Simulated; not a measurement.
# AlAu: crystal structure

AlAu in the orthorhombic space group Pmma, a = 4.680 Å, b = 2.969 Å and c = 4.595 Å. Cell and atoms were relaxed with PBEsol.

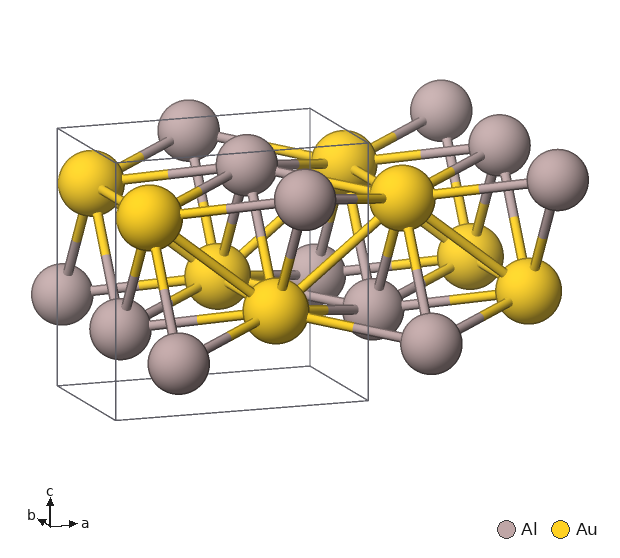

Thin lines mark the conventional cell.

Each Al has eight Au neighbours, 2.73–2.81 Å away. Around each Au lie eight Al and four Au, at the corners of a distorted anticuboctahedron, eight at 2.73–2.81 Å and four at 2.97 Å.

The conventional cell holds 2 formula units in 63.8 Å³, which makes a density of 11.65 g/cm³. Whether AlAu takes this structure at room conditions isn't tested here.

The run (cell relaxation, PBEsol, AlAu, 4 atoms, k-mesh 14×10×10, cutoff 420 eV) took 62 s on 4 threads of Intel Xeon 6975P-C (Granite Rapids), shared host.
